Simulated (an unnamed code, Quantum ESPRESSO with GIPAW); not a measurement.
**KH2N: from the crystal structure to its NMR spectrum**

What would the 1H NMR spectrum of KH2N look like, and which site gives which line?

Main program and level: Quantum ESPRESSO with GIPAW 8.0dev (patched build); DFT, PBEsol, plane-wave PAW (pslibrary 1.0.0 recipes), scalar-relativistic, GIPAW; a patched development version of the program.

### Step 1. The structure

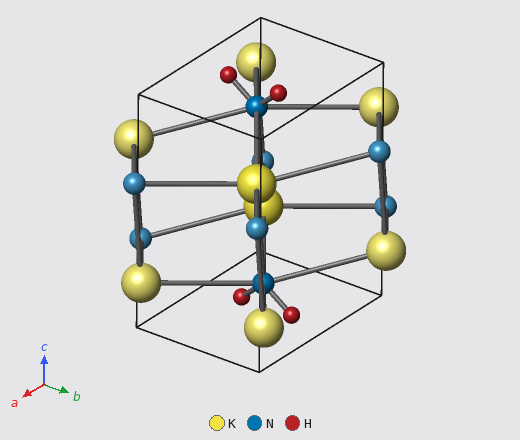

The cell as given, from a free direction (potassium yellow, nitrogen blue, hydrogen red). Some periodic images of atoms are drawn too.

The cell is an entry of the Crystallography Open Database; it need not be the form that is stable at ambient conditions.

This structure had its atoms relaxed beforehand (DFT, PBEsol-D3(BJ), plane-wave PAW, default files (PAW set soft_2), scalar-relativistic, the unnamed code), starting from the database entry, since shieldings follow bond lengths closely.

### Step 2. Ground state

First the ground state. The response equations take the occupied wavefunctions as exact, so conv_thr is set much tighter than for an energy. No empty states are asked for: the response is solved without them. The mesh has a spacing of 0.23 Å⁻¹ at most. The PAW files were made with ld1.x from the pslibrary 1.0.0 recipes, with GIPAW reconstruction switched on.

Input file scf.in:

```
&control
  calculation = 'scf'
  prefix = 'x'
  outdir = './tmp/'
  pseudo_dir = './'
/
&system
  ibrav = 0
  nat = 8
  ntyp = 3
  ecutwfc = 55
  ecutrho = 340
  nbnd = 16
/
&electrons
  conv_thr = 1.0d-10
  mixing_beta = 0.7
  electron_maxstep = 100
/
ATOMIC_SPECIES
  K 39.098 K.pbesol-spn-kjpaw_psl.1.0.0-gipaw.UPF
  N 14.007 N.pbesol-n-kjpaw_psl.1.0.0-gipaw.UPF
  H 1.008 H.pbesol-kjpaw_psl.1.0.0-gipaw.UPF
CELL_PARAMETERS angstrom
  4.58600000 0.00000000 0.00000000
  0.00000000 3.90400000 0.00000000
  -0.62887334 0.00000000 6.19114265
ATOMIC_POSITIONS crystal
  K 0.78230819 0.75000000 0.68829523
  K 0.21769181 0.25000000 0.31170477
  N 0.71955928 0.75000000 0.24170716
  N 0.28044072 0.25000000 0.75829284
  H 0.30887120 0.45341569 0.86514126
  H 0.69112880 0.95341569 0.13485874
  H 0.69112880 0.54658431 0.13485874
  H 0.30887120 0.04658431 0.86514126
K_POINTS automatic
  6 7 5 0 0 0
```

Command:

```console
$ mpirun -np 4 pw.x -nk 4 -in scf.in > scf.out
```

Output:

```text
[...]
as large as its charge; the limit is 4.5
     Functions over the limit replaced by smooth ones with the moment of the charge, as mend_augmentation asks: 2
     This moves results (see INPUT_PW). Waves and levels in the save fit builds from 8.0dev_s219 on
     using ibrav=0 with symmetry is DISCOURAGED, use correct ibrav instead

     bravais-lattice index     =            0
     lattice parameter (alat)  =       8.6663  a.u.
     unit-cell volume          =     748.0167 (a.u.)^3
     number of atoms/cell      =            8
     number of atomic types    =            3
     number of electrons       =        32.00
     number of Kohn-Sham states=           16
     kinetic-energy cutoff     =      55.0000  Ry
     charge density cutoff     =     340.0000  Ry
     scf convergence threshold =      1.0E-10
     mixing beta               =       0.7000
     number of iterations used =            8  plain     mixing
     Exchange-correlation= SLA-PW-PSX-PSC
                           (   1   4  10   8   0   0   0)
[...]
K                 9.00    39.09800     K ( 1.00)
     N                 5.00    14.00700     N ( 1.00)
     H                 1.00     1.00800     H ( 1.00)

      4 Sym. Ops., with inversion, found ( 2 have fractional translation)
[...]
number of k points=    64
[...]
Dense  grid:    79287 G-vectors     FFT dimensions: (  54,  48,  72)

     Smooth grid:    41251 G-vectors     FFT dimensions: (  45,  36,  60)

     Check: negative core charge=   -0.000004

     Initial potential from superposition of free atoms

     starting charge      31.9628, renormalised to      32.0000
     Starting wfcs are   28 randomized atomic wfcs

     Self-consistent Calculation

     iteration #  1     ecut=    55.00 Ry     beta= 0.70
     Davidson diagonalization with overlap
     ethr =  1.00E-02,  avg # of iterations =  2.0

     total energy              =    -282.38258547 Ry
     estimated scf accuracy    <       1.68847294 Ry

     iteration #  2     ecut=    55.00 Ry     beta= 0.70
     Davidson diagonalization with overlap
     ethr =  5.28E-03,  avg # of iterations =  3.8

     total energy              =    -282.64843027 Ry
     estimated scf accuracy    <       2.80108731 Ry

     iteration #  3     ecut=    55.00 Ry     beta= 0.70
     Davidson diagonalization with overlap
     ethr =  5.28E-03,  avg # of iterations =  2.5

     total energy              =    -283.16272546 Ry
     estimated scf accuracy    <       0.01480358 Ry

[...]
total energy              =    -283.17224365 Ry
[...]
iteration # 12     ecut=    55.00 Ry     beta= 0.70
     Davidson diagonalization with overlap
     ethr =  3.45E-11,  avg # of iterations =  3.0

     total energy              =    -283.17224365 Ry
     estimated scf accuracy    <          3.4E-09 Ry

     iteration # 13     ecut=    55.00 Ry     beta= 0.70
     Davidson diagonalization with overlap
     ethr =  1.08E-11,  avg # of iterations =  2.0

     End of self-consistent calculation
     [one-electron energies left out]

!    total energy              =    -283.17224365 Ry
     total all-electron energy =     -2628.351506 Ry
     estimated scf accuracy    <          7.8E-11 Ry

     The total energy is the sum of the following terms:
     one-electron contribution =     -61.17491510 Ry
     hartree contribution      =      41.95287906 Ry
     xc contribution           =     -36.49248955 Ry
     ewald contribution        =    -104.41495895 Ry
     one-center paw contrib.   =    -123.04275910 Ry

     convergence has been achieved in  13 iterations
[...]
JOB DONE.
```

It converged in 13 cycles to an estimated accuracy of 8e-11 Ry, on 64 irreducible k-points.

### Step 3. Magnetic response

The job finds the current that a weak uniform field induces (applied as a long wave, q_gipaw) and the field that this current makes at each nucleus. On atoms with p or d valence electrons much of the paramagnetic part arises close to the nucleus, where the PAW partial waves rebuild the true states. pawproj makes the reconstruction use the PAW data sets' own projectors.

Input file nmr.in:

```
&inputgipaw
  job = 'nmr'
  prefix = 'x'
  tmp_dir = './tmp/'
  restart_mode = 'from_scratch'
  verbosity = 'low'
  q_gipaw = 0.01
  spline_ps = .true.
  conv_threshold = 1.0d-11
  use_nmr_macroscopic_shape = .false.
  pawproj(1) = .true.
  pawproj(2) = .true.
  pawproj(3) = .true.
/
```

Command:

```console
$ mpirun -np 4 gipaw.x -in nmr.in > nmr.out
```

Output:

```text
[banner, memory and clock lines left out]
[a note of our patched build left out]

     Parallelizing q-star over 1 images

     IMPORTANT: XC functional enforced from input :
     Exchange-correlation= PBESOL
                           (   1   4  10   8   0   0   0)
     Any further DFT definition will be discarded
     Please, verify this is what you really want

     In N.pbesol-n-kjpaw_psl.1.0.0-gipaw.UPF the largest augmentation function (projectors 1 and 4, L = 1) is 9.4 times
     as large as its charge; the limit is 4.5
     Functions over the limit replaced by smooth ones with the moment of the charge, as in the saved run: 2

     Check: negative core charge=   -0.000004
[...]
projs nearly linearly dependent: l=0  n1,n2= 1, 2  s=  0.99583929
[...]
projs nearly linearly dependent: l=0  n1,n2= 1, 2  s=  0.99970544
[...]
alpha_pv=     58.2439 eV

     spline_ps is .false., expect some extrapolation errors

     q-space interpolation up to    66.00 Rydberg

     GIPAW job: nmr
     NMR macroscopic correction: no
[...]
Computing the magnetic susceptibility     isolve=0    ethr=  0.1000E-10
     Starting from scratch
     k-point #    1 of    64      pool #  1
[...]
End of magnetic susceptibility calculation

     f-sum rule (1st term):
           -32.9364          0.0000         -0.0025
             0.0000        -32.9980          0.0000
            -0.0025          0.0000        -32.9630

     f-sum rule (2nd term):
            -0.4261          0.0000          0.0025
             0.0000         -0.3616          0.0000
             0.0025          0.0000         -0.3967

     f-sum rule (should be   -33.3574):
           -33.3626          0.0000         -0.0000
             0.0000        -33.3597          0.0000
             0.0000          0.0000        -33.3597

[... susceptibilities left out ...]
     Contributions to the NMR chemical shifts: -------------------------------

     Macroscopic shape contribution in ppm:                    0.00
             0.0000          0.0000          0.0000
             0.0000          0.0000          0.0000
             0.0000          0.0000          0.0000

     Core contribution in ppm:

     Atom  1  K   pos: (  0.687923  0.638465  0.929205)  core sigma:        1192.38
     Atom  2  K   pos: (  0.174948  0.212822  0.420804)  core sigma:        1192.38
     Atom  3  N   pos: (  0.686414  0.638465  0.326307)  core sigma:         235.22
     Atom  4  N   pos: (  0.176457  0.212822  1.023702)  core sigma:         235.22
     Atom  5  H   pos: (  0.190235  0.385987  1.167949)  core sigma:           0.00
     Atom  6  H   pos: (  0.672636  0.811630  0.182061)  core sigma:           0.00
     Atom  7  H   pos: (  0.672636  0.465300  0.182061)  core sigma:           0.00
     Atom  8  H   pos: (  0.190235  0.039657  1.167949)  core sigma:           0.00

     Bare contribution in ppm:

     Atom  1  K   pos: (  0.687923  0.638465  0.929205)  bare sigma:         112.35
[...]
Atom  2  K   pos: (  0.174948  0.212822  0.420804)  bare sigma:         112.35
[...]
Atom  3  N   pos: (  0.686414  0.638465  0.326307)  bare sigma:          33.95
[...]
Atom  4  N   pos: (  0.176457  0.212822  1.023702)  bare sigma:          33.95
[...]
Atom  5  H   pos: (  0.190235  0.385987  1.167949)  bare sigma:          24.65
[...]
Atom  6  H   pos: (  0.672636  0.811630  0.182061)  bare sigma:          24.65
[...]
Atom  7  H   pos: (  0.672636  0.465300  0.182061)  bare sigma:          24.65
[...]
Atom  8  H   pos: (  0.190235  0.039657  1.167949)  bare sigma:          24.65
[...]
Diamagnetic contribution in ppm:

     Atom  1  K   pos: (  0.687923  0.638465  0.929205)  dia sigma:          -3.55
[...]
Atom  2  K   pos: (  0.174948  0.212822  0.420804)  dia sigma:          -3.55
[...]
Atom  3  N   pos: (  0.686414  0.638465  0.326307)  dia sigma:           6.40
[...]
Atom  4  N   pos: (  0.176457  0.212822  1.023702)  dia sigma:           6.40
[...]
Atom  5  H   pos: (  0.190235  0.385987  1.167949)  dia sigma:           1.08
[...]
Atom  6  H   pos: (  0.672636  0.811630  0.182061)  dia sigma:           1.08
[...]
Atom  7  H   pos: (  0.672636  0.465300  0.182061)  dia sigma:           1.08
[...]
Atom  8  H   pos: (  0.190235  0.039657  1.167949)  dia sigma:           1.08
[...]
Paramagnetic contribution in ppm:

     Atom  1  K   pos: (  0.687923  0.638465  0.929205)  para sigma:        -285.98
[...]
Atom  2  K   pos: (  0.174948  0.212822  0.420804)  para sigma:        -285.98
[...]
Atom  3  N   pos: (  0.686414  0.638465  0.326307)  para sigma:         -35.57
[...]
Atom  4  N   pos: (  0.176457  0.212822  1.023702)  para sigma:         -35.57
[...]
Atom  5  H   pos: (  0.190235  0.385987  1.167949)  para sigma:           0.00
[...]
Atom  6  H   pos: (  0.672636  0.811630  0.182061)  para sigma:           0.00
[...]
Atom  7  H   pos: (  0.672636  0.465300  0.182061)  para sigma:           0.00
[...]
Atom  8  H   pos: (  0.190235  0.039657  1.167949)  para sigma:           0.00
[...]
Paramagnetic US occ-occ contribution in ppm:

     Atom  1  K   pos: (  0.687923  0.638465  0.929205)  para_oo sigma:          -0.57
[...]
Atom  2  K   pos: (  0.174948  0.212822  0.420804)  para_oo sigma:          -0.57
[...]
Atom  3  N   pos: (  0.686414  0.638465  0.326307)  para_oo sigma:           0.03
[...]
Atom  4  N   pos: (  0.176457  0.212822  1.023702)  para_oo sigma:           0.03
[...]
Atom  5  H   pos: (  0.190235  0.385987  1.167949)  para_oo sigma:           0.00
[...]
Atom  6  H   pos: (  0.672636  0.811630  0.182061)  para_oo sigma:           0.00
[...]
Atom  7  H   pos: (  0.672636  0.465300  0.182061)  para_oo sigma:           0.00
[...]
Atom  8  H   pos: (  0.190235  0.039657  1.167949)  para_oo sigma:           0.00
[...]
Paramagnetic US L_R Q_R contribution in ppm:

     Atom  1  K   pos: (  0.687923  0.638465  0.929205)  para_lq sigma:         106.57
[...]
Atom  2  K   pos: (  0.174948  0.212822  0.420804)  para_lq sigma:         106.57
[...]
Atom  3  N   pos: (  0.686414  0.638465  0.326307)  para_lq sigma:         -54.50
[...]
Atom  4  N   pos: (  0.176457  0.212822  1.023702)  para_lq sigma:         -54.50
[...]
Atom  5  H   pos: (  0.190235  0.385987  1.167949)  para_lq sigma:           0.00
[...]
Atom  6  H   pos: (  0.672636  0.811630  0.182061)  para_lq sigma:           0.00
[...]
Atom  7  H   pos: (  0.672636  0.465300  0.182061)  para_lq sigma:           0.00
[...]
Atom  8  H   pos: (  0.190235  0.039657  1.167949)  para_lq sigma:           0.00
[...]
Total NMR chemical shifts in ppm: ---------------------------------------
     (adopting the Simpson convention for anisotropy and asymmetry)-----------

     Atom  1  K   pos: (  0.687923  0.638465  0.929205)  Total sigma:        1121.20
          1113.6599          0.0000          0.2196
            -0.0000       1111.2764         -0.0000
             0.2720         -0.0000       1138.6510

     K       1    anisotropy:     26.19    eta:    0.1364
[...]
Atom  2  K   pos: (  0.174948  0.212822  0.420804)  Total sigma:        1121.20
[... its tensor is left out ...]
     Atom  3  N   pos: (  0.686414  0.638465  0.326307)  Total sigma:         185.53
           196.4185         -0.0000          5.1723
             0.0000        177.1191          0.0000
             4.0810         -0.0000        183.0378

     N       3    anisotropy:     18.51    eta:    0.3627
[...]
Atom  4  N   pos: (  0.176457  0.212822  1.023702)  Total sigma:         185.53
[... its tensor is left out ...]
     Atom  5  H   pos: (  0.190235  0.385987  1.167949)  Total sigma:          25.73
            21.6119          1.0231          0.9667
             0.5440         29.3588          2.2539
             1.0727          5.2561         26.2158

     H       5    anisotropy:      9.41    eta:    0.3816
[...]
Atom  6  H   pos: (  0.672636  0.811630  0.182061)  Total sigma:          25.73
[... its tensor is left out ...]
     Atom  7  H   pos: (  0.672636  0.465300  0.182061)  Total sigma:          25.73
[... its tensor is left out ...]
     Atom  8  H   pos: (  0.190235  0.039657  1.167949)  Total sigma:          25.73
[... its tensor is left out ...]
```

The f-sum rule is met to 0.0052 of 33.4 (0.02 %). Converged shieldings require that this miss be small, but a small miss does not prove them. This build smooths some augmentation functions of the files as it reads them, which, it says, moves results; by how much was not measured here.

From the symmetric part of each tensor, with principal values σ11 ≤ σ22 ≤ σ33: σ_iso is their mean, the span is σ33 − σ11 and the skew 3(σ_iso − σ22)/span. (gipaw.x prints an anisotropy in another convention.)

```csv
site,atom no.,atoms in cell,σ_iso (ppm),span (ppm),skew
K,1,2,1121.2,27.4,0.83
N,3,2,185.5,20.7,0.57
H,5,4,25.73,10.60,0.55
```

The macroscopic shape term is switched off. For a spherical sample the valence susceptibility of this run would add about 8 ppm to every site, a rough estimate, since the susceptibility converges slowly and lacks part of the PAW terms. Differences within the crystal don't depend on it, but shieldings of different compounds can't be compared to better than a few ppm without it.

In this run the largest span is that of K (site symmetry m), with principal values 1111.3, 1113.7 and 1138.7 ppm. On H the most shielded direction lies 7° off its short bond to N.

How the isotropic values are made up (ppm). The core part is that of the free atom's core; bare is the current of the smooth valence states; the last two are what the PAW spheres add to the diamagnetic and the paramagnetic current:

```csv
site,core,bare,"reconstruction, dia","reconstruction, para"
K,1192.4,112.3,-3.6,-180.0
N,235.2,33.9,6.4,-90.0
H,0.0,24.7,1.1,0.0
```

### Step 4. Electric field gradients

2H, 14N and 39K have a quadrupole moment, which couples to the field gradient and broadens the lines. The gradient is a property of the ground-state density and needs no response; it is taken from a second code that counts the whole PAW charge. C_Q = eQV_zz/h, with Q = 0.00285783 barn for 2H, 0.02044 barn for 14N, 0.0603 barn for 39K.

This step: DFT, PBEsol, plane-wave PAW, default files (PAW set soft_2), scalar-relativistic, field gradients (unnamed code), on the same atoms.

Input file input.yaml:

```yaml
crystal:
  lattice:
    - [4.586, 0.0, 0.0]
    - [0.0, 3.904, 0.0]
    - [-0.6288733374, 0.0, 6.191142651]
  atoms:
    - { symbol: K, position: [0.7823081916, 0.75, 0.6882952258] }
    - { symbol: K, position: [0.2176918084, 0.25, 0.3117047742] }
    - { symbol: "N", position: [0.7195592846, 0.75, 0.2417071561] }
    - { symbol: "N", position: [0.2804407154, 0.25, 0.7582928439] }
    - { symbol: H, position: [0.308871202, 0.4534156922, 0.8651412592] }
    - { symbol: H, position: [0.691128798, 0.9534156922, 0.1348587408] }
    - { symbol: H, position: [0.691128798, 0.5465843078, 0.1348587408] }
    - { symbol: H, position: [0.308871202, 0.0465843078, 0.8651412592] }
kpoints:
  mp_grid: { grid: [6, 7, 5] }
scf:
  occupations: { method: fixed }
hamiltonian:
  xc: pbesol
output:
  forces: false
  stress: false
  efg:
    quadrupole_moments_barn: { K: 0.0603, "N": 0.02044, H: 0.00285783 }
```

Command:

```console
$ dft run input.yaml --threads 4 --pin off --max-ram 8192MiB --backend cpu --events-out ev --progress --plain --runs-dir out
```

Output:

```text
[... set-up, SCF cycles and energies left out ...]
--- PAW observables at the nuclei: V_zz in 10²¹ V/m², potentials from the cell's mean, atoms counted from 1 ---
  atom   1  K  V_zz =    +0.568056   η = 0.3619   by run symmetry: allowed   C_q = +0.8283 MHz
  atom   2  K  V_zz =    +0.568056   η = 0.3619   by run symmetry: allowed   C_q = +0.8283 MHz
  atom   3  N  V_zz =    -7.019858   η = 0.7870   by run symmetry: allowed   C_q = -3.4695 MHz
  atom   4  N  V_zz =    -7.019858   η = 0.7870   by run symmetry: allowed   C_q = -3.4695 MHz
  atom   5  H  V_zz =    +3.608153   η = 0.1203   by run symmetry: allowed   C_q = +0.2493 MHz
  atom   6  H  V_zz =    +3.608153   η = 0.1203   by run symmetry: allowed   C_q = +0.2493 MHz
  atom   7  H  V_zz =    +3.608153   η = 0.1203   by run symmetry: allowed   C_q = +0.2493 MHz
  atom   8  H  V_zz =    +3.608153   η = 0.1203   by run symmetry: allowed   C_q = +0.2493 MHz
[the lines on potentials at the nuclei are left out]
```

Wall time 0.98 s (4 threads); peak memory 0.5 GiB; 3.1 s of CPU time.

gipaw.x (job efg) gives them too; on PAW files it lacks the augmentation charge of neighbouring atoms. V_zz in 10²¹ V/m²:

```csv
site,unnamed code,gipaw.x,"η_Q, first","η_Q, second"
K,0.568,0.581,0.36,0.27
N,-7.020,-6.892,0.79,0.78
H,3.608,3.809,0.12,0.12
```

Gradients over 0.05 agree within 6 %.

Among nuclei of half-integer spin the second-order effect is largest for 39K on K (spin 3/2, C_Q 0.83 MHz): at 9.4 T it moves the centre of gravity of the MAS line by -51 ppm from δ_iso, and by a quarter of that at twice the field, by δ_Q = −(3/40)(C_Q/ν0)²(1 + η²/3)[I(I+1) − 3/4]/[I²(2I−1)²] × 10⁶ ppm with ν0 = 18.7 MHz.

[end of part 1 of 2]

[Banner, clock, file and message-heading lines were taken out of the pw.x and gipaw.x logs.]

[Logs are printed without paths, hosts, clocks, repeated set-up lines and the standing remarks that a program may print on its own settings, such as how far it seeks lower states.]

[Hosts, paths, dates, database ids (printed as entryN), source tags and the programs' standing remarks are cut or masked in the printed files.]

[Where no reference line passes its bar on scatter, no shift is given, so a measured shift of this compound may stand uncompared.]
